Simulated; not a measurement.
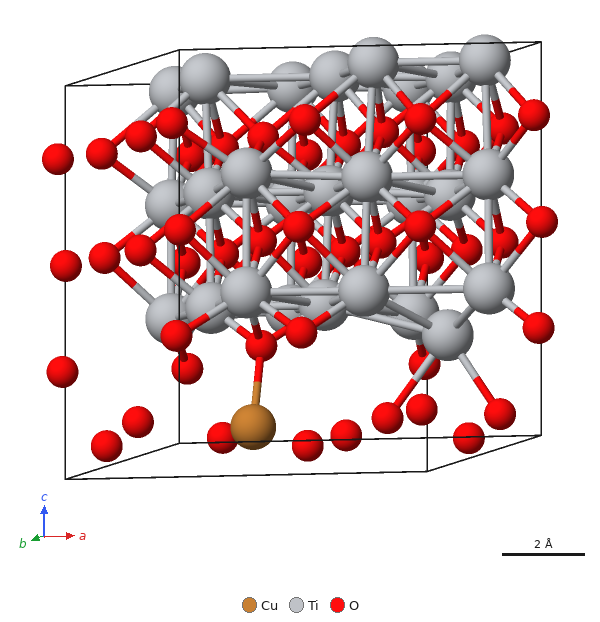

**Figure 1.** The structure as given in the input (ball-and-stick view of the cell of the calculation, seen at an oblique angle). An atom can appear more than once, as a periodic image.

## Run report: Ti26CuO27, single-point calculation (part 1 of 3)

The run: single-point calculation of Ti26CuO27 (defect cell, 54 atoms in the cell). Method and program: DFT PBE, scalar-relativistic, plane waves, PAW, spin-polarised.

The structure derives from an entry of the Crystallography Open Database.

**What the program printed**
```
Warning: the band count 267 (scf.n_extra_bands) hosts the net moment |M| = 1.7600 μB (N_el = 493) but caps the reachable moment at 2·n_bands − N_el = 41.0000 μB, below the 302 bands that the automatic rule leaves for it — a moment growing past the seed, or the majority channel's smearing tail, pins there with fewer empty majority states than that count leaves; raise or omit scf.n_extra_bands unless the cap is intended
Warning: checkpoint.read: spin seed differs: saved 90bd671fe9e6…, current 2fbac92f7610…; the loaded state replaces the seed-built initial guess (but the starting_ns of a DFT+U solve that opens without the state's occupation matrices), so the run may converge into the producing seed's basin, or, where the symmetry group that follows from this deck's starting moments and starting_ns does not hold the saved magnetisation, lose that magnetisation at its first build. Where atoms have moved since the state was saved, this difference can also decide whether moments are moved with them. A self-consistent run of this deck without the state starts from its starting moments and, under a DFT+U term, its starting_ns
scf.n_extra_bands = 20 over 247 filled bands (N_el = 493.0): the run solves 267 bands
Engine: dft, aarch64-unknown-linux-gnu
Pseudopotentials: kind: paw
Pseudopotential: Cu, paw, valence charge 19, recommended cutoff 420 eV (normal), Cu.paw
Pseudopotential: Ti, paw, valence charge 12, recommended cutoff 420 eV (normal), Ti.paw
Pseudopotential: O, paw, valence charge 6, recommended cutoff 420 eV (normal), O.paw
Functional definition: PBE
  parameter kappa = 0.804
  parameter beta = 0.06672455060314922
  exchange = pbe_x(kappa = kappa, mu = beta*pi^2/3)
  correlation = pbe_c(beta = beta)
Crystal: 54 atoms, lattice volume = 695.509 Å³
Basis set: ecut = 420 eV, 13581 PW (Γ), exchange–correlation on 128×128×144 points (8 copies of the dense FFT grid, shifted against one another)
Bands: 267, of which v1, the nominal top of the filled ones, is band 247 counted from 1 (246 counted from 0)
Symmetry: 1 space group operations
Space group: P1 (ITA 1), of the structure as read, at distance tolerance 8.9e-5 Å
Magnetic group: BNS 1.1 (UNI 1), of the structure as read, at distance tolerance 8.9e-5 Å
k-points: 5 of 9 (time reversal used)
Non-local potential: Cu, projectors of the file, l = 0: 3, l = 1: 2, l = 2: 3, l = 3: 1
Non-local potential: Ti, projectors of the file, l = 0: 3, l = 1: 2, l = 2: 3, l = 3: 1
Non-local potential: O, projectors of the file, l = 0: 2, l = 1: 2, l = 2: 1
PAW form: soft (Blöchl's): semilocal exchange-correlation on the pseudo side does not see the compensation charge
PAW one-centre angular grid: Cu, 590 points (default); XC on 64 Gauss nodes
PAW one-centre angular grid: Ti, 590 points (default); XC on 64 Gauss nodes
PAW one-centre angular grid: O, 110 points (default); XC on 64 Gauss nodes
Initial density: read from a saved state, or passed on in memory by an earlier SCF of this step, an earlier step, the calling program or the single point that the run made first
Stability of the state it starts from, as read at its close in the collinear treatment: not read negative (Ritz values of 1 − χ₀K, real part plus size of imaginary part, from 0.15 to 0.17, by its mixing steps under no symmetry); its run was given moments
Starting moments: Σ|m| = 2.5 μB on 26 of 54 sites; this step starts from the density that it was given
Initial wavefunctions: pseudopotential atomic-orbital guess
Functional: x = pbe(κ = 0.804, μ = 0.2195149727645171), c = pbe(β = 0.06672455060314922)
iter 1 solved again at ethr=6.05e-6 eV; its pass at ethr=3.10e-3 eV (dr2=2.98e-2 eV) is discarded
SCF iter   1: F=—  HF=-86982.151904 eV  |F-HF|=—  |Δ(HF+E_count)|=         —  Δρ=5.51e-6 (↑5.51e-6 ↓4.67e-6)  dr2=7.49e-7  dr2_m=1.89e-8  M=2.808 μB ∫|m|=4.926 μB  β_m=0.30  ethr=6.05e-6  ⟨swp⟩=3.7  Hψ=15043  notcnv=0
eigensolver tolerance schedule: the retry pair's looser diagonalisation over-reported the residual by 39823.60 of it (diagonalisation noise at an unbounded share of the residual, at the tolerance the schedule requests for it); recorded, not acted on — ethr = c·dr2/N_el stays at c = 1.0e-1
preconditioner: auto → Kerker (q_TF=auto, 2.576 Å⁻¹)  [metal: Δε(μ)=0.006 eV  Ē_g=7.951 eV  σ=0.050 eV  W_gap=0.07  n_scr=210 (ndim 8)  ℏωp=23.4 eV  f_vac=0.037  D(μ)=26.41/eV (n_scr^D=212)]
spin=Collinear: Kerker preconditioning applied to the charge; magnetization (m = ρ↑ − ρ↓) channel mixes plain (no charge-response kernel on spin).
SCF iter   2: F=—  HF=-86982.152815 eV  |F-HF|=—  |Δ(HF+E_count)|=   9.11e-4  Δρ=3.48e-6 (↑3.48e-6 ↓2.79e-6)  dr2=5.00e-7  dr2_m=4.68e-9  M=2.808 μB ∫|m|=4.926 μB  β_m=0.25  ethr=1.52e-10  ⟨swp⟩=5.3  Hψ=8320  notcnv=0
SCF iter   3: F=-86982.152815 eV  HF=-86982.152815 eV  |F-HF|=5.03e-8  |Δ(HF+E_count)|=   2.81e-8  Δρ=1.44e-6 (↑1.44e-6 ↓1.29e-6)  dr2=5.94e-8  dr2_m=1.36e-9  M=2.808 μB ∫|m|=4.926 μB  ethr=2.03e-11  ⟨swp⟩=8.9  Hψ=9266  notcnv=0
SCF 1 converged in 3 iterations: F = -86982.152815 eV  dr2 = 5.94e-8
  greatest PAW one-centre occupation: 1.000 electrons in one spin orbital (limit 2), on the Cu atom at site 0 (counted from 0), in its partial waves of l = 0
NSCF: frozen V_eff on 5 k-points
SCF converged after 3 iterations
Magnetization: 2.8079 μB (247.9039 up, 245.0961 down)
Absolute magnetization: 5.0339 μB (∫|ρ↑−ρ↓|, with the PAW one-centre terms)
Spin contamination: 0.9262 ħ² per cell (⟨S²⟩ above its minimum at these occupations)
Per-site moments (μB) at R_I (Å): [(0.011153195312153811, 0.9700137217676795), (0.007580550544761446, 0.8703491857859299), (-0.02480304029388626, 0.8953860718438608), (0.13799747778169782, 0.8049174568206113), (-0.004968260226722847, 0.7995211509392687), (0.008142315463221445, 0.866356001764022), (0.015001346323543245, 0.7955656596307997), (-0.12037166823529905, 0.7926156445993261), (0.001199344864400225, 0.8784457428986603), (0.04475351557630708, 0.8003867112875218), (0.06200863254545907, 0.8022271194556507), (-0.0036038092125554276, 0.8849485349842953), (0.13493188562285163, 0.803410332964532), (-0.05970159482160507, 0.799611839128702), (0.006489609958961716, 0.865520179649254), (0.15901741595324606, 0.8432324305001473), (0.5451459360865611, 0.9028640858022843), (-0.016095006225778384, 0.9000031189125224), (0.044385018840034096, 0.8026499494475311), (0.062046808640297935, 0.8016483631887854), (-0.0020050408688177287, 0.8850979206581197), (0.024083907239279546, 0.8525259408603069), (0.8171341634936409, 1.0094444965361482), (-0.028942318090045653, 0.8775841759484293), (0.012127598179283048, 0.7961894733719479), (-0.11728170469452576, 0.793409734345035), (0.0009688312498073447, 0.878527866130584), (0.0033770588718395776, 0.793409734345035), (-0.000880790140444184, 0.8926104648039903), (7.675934495433833e-5, 0.8797544156403081), (0.0030015449053967217, 0.8583286047298411), (-0.004464507163044131, 0.9194129579471054), (-0.00018256192077192775, 0.9136686121057258), (-0.0025851965466758453, 0.7955656596307997), (0.005707582538950403, 0.878527866130584), (-0.0009554660420823996, 0.8775841759484293), (0.003361718447945559, 0.7926156445993261), (-0.0009275091546786535, 0.8927541873853094), (0.0002554612849108116, 0.8784457428986603), (0.0031660604010727562, 0.7995211509392687), (-0.0011554309749052354, 0.8991750632685318), (-0.0015856293073209101, 0.865520179649254), (0.00596061338138673, 0.7968290637567497), (0.0019944131649443754, 0.897689791611148), (-0.0024920922068925808, 0.8934498999443518), (0.01198924237307359, 0.8003867112875218), (-0.0009417862211392198, 0.9013612962512554), (-0.0003635185079606116, 0.9018944228183567), (0.002854307600068024, 0.8525259408603069), (-0.0036164591405030044, 0.9080708471921956), (-0.00039304602825471154, 0.9054005801706337), (0.005213788802930319, 0.7994311489401019), (0.001962238581799372, 0.9011154736181223), (-0.0023771705804756485, 0.893871317265611)]
Free energy (F): -86982.152815 eV
Harris-Foulkes:  -86982.152815 eV  (|F-HF|=5.03e-8)
Internal energy: -86982.119805 eV  (E = F + TS)
E sigma→0 (E₀):  -86982.136310 eV
Entropy (-TS):   -0.033010 eV (-0.611 meV/atom)
Fermi energy:    11.620836 eV
--- Per-component energies (eV) ---
  E_band       = -5217.159716
  E_kinetic    = 12053.733859
  E_local      = -42842.348709  (includes V_loc(G=0)·N_el)
  E_nonlocal   = 1899.287522
  E_hartree    = 17665.833796
  E_xc         = -4601.683830
  E_vxc        = -5810.127207  (∫ρ·V_xc dr)
  E_paw        = -33161.261035  (= ΣΔE_a)
  E_vpaw       = -5849.465340  (= ΣTr[D̂ρ^β])
  E_aug_tail   = 0.068974  (compensation charges beyond the density's cutoff)
  E_ewald      = -37995.750382
  E_smearing   = -0.033010  (= −TS)
  E_closure    = 0.000000  (closes the sum)
  Σ components = -86982.152815   (vs F -86982.152815, Δ=0.00e0)
--- Forces (eV/Å), atoms counted from 1 ---
  atom   1  Cu    -0.01053050    -0.01723805     0.26617257
  atom   2  Ti    -0.02489419    -0.05471398    -0.00296383
  atom   3  Ti     0.01408758    -0.08976522     0.02310928
  atom   4  Ti    -0.04899732     0.27810802     0.13708686
  atom   5  Ti    -0.03034927    -0.00718885     0.06059608
  atom   6  Ti    -0.11553296    -0.07889535    -0.22909730
  atom   7  Ti     0.10942515    -0.10653785     0.08416171
  atom   8  Ti    -0.27516346    -0.09954457    -0.08462878
  atom   9  Ti    -0.08307765     0.06791165    -0.01321168
  atom  10  Ti     0.01789724    -0.08979409     0.03972250
  atom  11  Ti    -0.05357984     0.18201329     0.00040242
  atom  12  Ti     0.02945869    -0.03667838    -0.15857925
  atom  13  Ti     0.08688718     0.26571784     0.15270101
  atom  14  Ti     0.03655624    -0.05292876     0.01474224
  atom  15  Ti     0.07468060    -0.04307295    -0.21254001
  atom  16  Ti     0.00381688     0.27546165     0.25351516
  atom  17  Ti     0.00656034    -0.12360307    -0.10328103
  atom  18  Ti    -0.00983815     0.06482417    -0.00940205
  atom  19  Ti    -0.05904444    -0.10565741     0.08568208
  atom  20  Ti     0.04179808     0.23368986     0.01284131
  atom  21  Ti    -0.05940169     0.00334745    -0.16808803
  atom  22  Ti    -0.01443230     0.16174960    -0.03660188
  atom  23  Ti     0.13324268    -0.09123365    -0.88173650
  atom  24  Ti     0.05201814    -0.13761260    -0.02170857
  atom  25  Ti    -0.11124080    -0.15697961     0.12075529
  atom  26  Ti     0.29691057    -0.06417707    -0.07372536
  atom  27  Ti     0.06933782     0.04771217    -0.04337771
  atom  28  O     -0.05201825     0.00120316     0.28030439
  atom  29  O      0.03232354     0.02739581    -0.02484410
  atom  30  O     -0.01299672     0.03862012    -0.00234919
  atom  31  O     -0.10133211    -0.01859097    -0.26518021
  atom  32  O      0.31472877    -0.04790806     0.43864662
  atom  33  O     -0.02965274     0.01898182    -0.10610932
  atom  34  O     -0.02009002    -0.00532328    -0.09736332
  atom  35  O     -0.02066143     0.05418119     0.06510252
  atom  36  O      0.01075707     0.07470107     0.02008966
  atom  37  O      0.07261470     0.01825729     0.24847538
  atom  38  O     -0.02934779     0.01890967    -0.05404413
  atom  39  O      0.00290427     0.03739740     0.04302317
  atom  40  O      0.02738255    -0.11635615     0.14681447
  atom  41  O      0.02716417    -0.08215071     0.08873092
  atom  42  O     -0.01366022     0.23829895     0.12745845
  atom  43  O      0.10491933    -0.18423362    -0.09142686
  atom  44  O      0.10243085    -0.05933627    -0.06754851
  atom  45  O     -0.00582286     0.03728337     0.06280444
  atom  46  O      0.01780755    -0.01929760    -0.00999075
  atom  47  O      0.00179746    -0.03685785    -0.00891382
  atom  48  O      0.00569131     0.03869908    -0.05711456
  atom  49  O      0.01582045    -0.04170959    -0.21646831
  atom  50  O     -0.38097181    -0.06849520     0.32561915
  atom  51  O      0.02432076     0.03747216     0.01078628
  atom  52  O     -0.08449922    -0.15842404    -0.09547106
  atom  53  O     -0.08202220    -0.06005205    -0.03948772
  atom  54  O     -0.00417490     0.03241760     0.06582426
  max |Σ_I F_I| component: 8.56e-5 eV/Å
--- Band table (eV; the first three rows and the last of 10) ---
  k-point 0 ↑: bands = ["-100.2926", "-57.7758", "-57.7456", "-57.5391", "-46.2947", "-46.2869", "-46.2522", "-46.2053", "-46.1925", "-46.1633", ... 57 levels left out ..., "-22.3225", "-22.3073", "-22.3028", "-22.2930", "-22.2906", "-22.2802", "-22.2661", "-22.2655", "-22.2601", "-22.2496", "-22.2483", "-22.2287", "-22.2083", "-22.2031", "-22.1868", "-22.1739", "-22.1581", "-22.1445", "-22.1367", "-22.1317", "-22.1167", "-22.1142", "-22.1038", "-22.1024", "-22.0982", "-22.0888", "-22.0839", "-22.0783", "-22.0721",
      "-22.0586", "-22.0511", "-22.0494", "-22.0356", "-22.0055", "-21.9934", "-21.9889", "-21.9845", "-21.9590", "-21.8995", "-21.8974", "-21.8472", "-8.9357", "-8.4828", "-8.4782", "-8.4590", "-8.4087", "-8.3590", "-8.3505", "-8.2623", "-8.2059", "-8.1895", "-8.1862", "-8.1464", "-7.7573", "-7.7157", "-7.6763", "-7.6505", "-7.6196", "-7.5973", "-7.5802", "-7.4718", "-7.3841", "-7.3559", "-7.3471", "-7.3234", "-7.3187", "-7.1942", "-7.1907", "3.9776",
      "4.3511", "4.3781", "4.3856", "4.4006", "4.4088", "4.4865", "4.5729", "4.6402", "4.6517", "4.6718", "4.6750", "4.7181", "4.7427", "4.7739", "4.8482", "4.8647", "4.8672", "4.9229", "5.0320", "5.0389", "5.1054", "5.1367", "5.1680", "5.2697", "5.2779", "5.4126", "5.6566", "5.7276", "5.7414", "5.7654", "5.8031", "5.9128", "5.9360", "5.9695", "6.0009", "6.0154", "6.0700", "6.1005", "6.1153", "6.1372",
      "6.1564", "6.1639", "6.1663", "6.1761", "6.2268", "6.2913", "6.3352", "6.3409", "6.3782", "6.4192", "6.4258", "6.4768", "6.4924", "6.5634", "6.5736", "6.5977", "6.6605", "6.6756", "6.7110", "6.7679", "6.7868", "6.8045", "6.8643", "6.9116", "6.9478", "6.9968", "7.0203", "7.0361", "7.0462", "7.1166", "7.1298", "7.1997", "7.2666", "7.3113", "7.3436", "7.3822", "7.4772", "7.5693", "7.6235", "7.7818",
      "9.1470", "9.2508", "9.3130", "9.5872", "9.6483", "9.7169", "10.2891", "10.2915", "10.3437", "10.4160", "10.4483", "10.4805", "10.6603", "10.7146", "10.7594", "10.9003", "10.9041", "10.9468", "11.0097", "11.0103", "11.0194", "11.2010", "11.2650", "11.2999", "11.3619", "11.3892", "11.4785", "11.5516", "11.5862", "11.5902", "11.6233", "11.6333", "11.6401", "11.7089", "11.7990", "11.9350", "11.9588", "12.0215", "12.0712", "12.0891",
      "12.2212", "12.2433", "12.2707", "12.3088", "12.3543", "12.4188", "12.4749", "12.5696", "12.6185", "12.6333", "12.6396"]
```

Run time: the run behind this (54 atoms in its input, 3 SCF iterations) took 3.3 min on 8 threads of Arm Neoverse V1, with a peak memory of 8.9 GiB. Launch command: `dft run input.yaml --threads 8 --pin off --max-ram 16384MiB --backend cpu --events-out ev --progress --plain --runs-dir out`. The machine was shared with other jobs. The program was a development build.
